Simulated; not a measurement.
# Phonon dispersion of CsBr

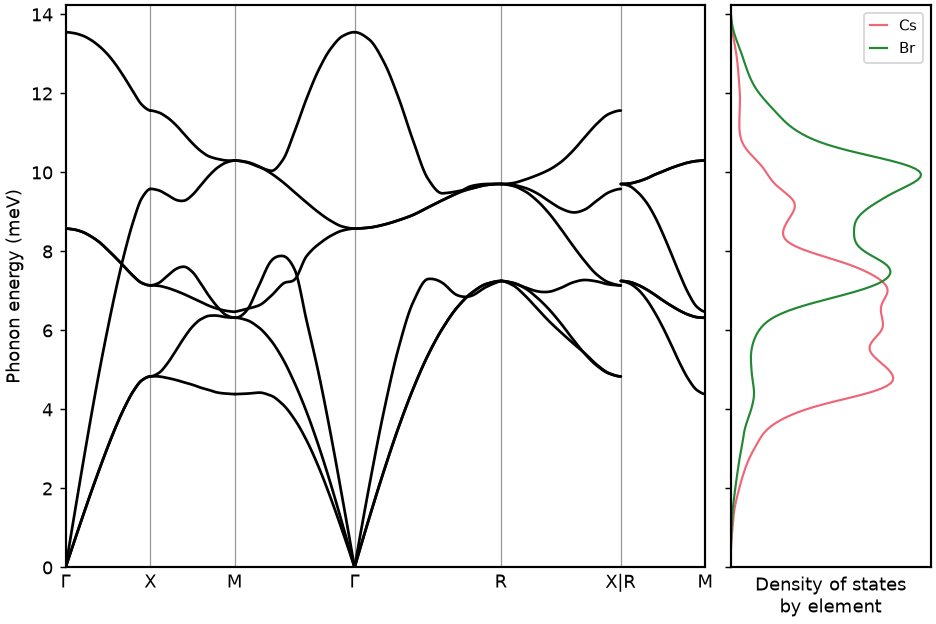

CsBr, cubic, space group Pm3̄m (No. 221); a = 4.286 Å. Frequencies computed with PBE by linear response on a 4 × 4 × 4 mesh of wavevectors. The density of states is smoothed a little.

With two atoms in the primitive cell there are six branches, three of them acoustic. The highest frequency on these lines is 13.6 meV, at Γ. In the lowest 30 % of the frequency range Cs has 72 % of the density of states, in the highest quarter Br has 83 %. Half of the modes lie below 7.4 meV, and the density of states is highest near 7.3 meV. The slopes of the acoustic branches next to Γ give speeds of sound towards X of 1.3 km/s for the two transverse waves and 2.7 km/s for the longitudinal one. The zero-point energy comes to 11.3 meV per atom. Close to Γ the long-range electric field of the longitudinal optical vibrations matters: towards X the highest mode starts at 13.6 meV, while without that field no zone-centre mode would lie above 8.6 meV.

Measured cost: 66 s on 4 threads of AMD EPYC 9R14 (Zen 4), shared host (DFPT phonons, PBE, CsBr, 2 atoms, k-mesh 8×8×8, cutoff 420 eV, q-mesh 4×4×4).
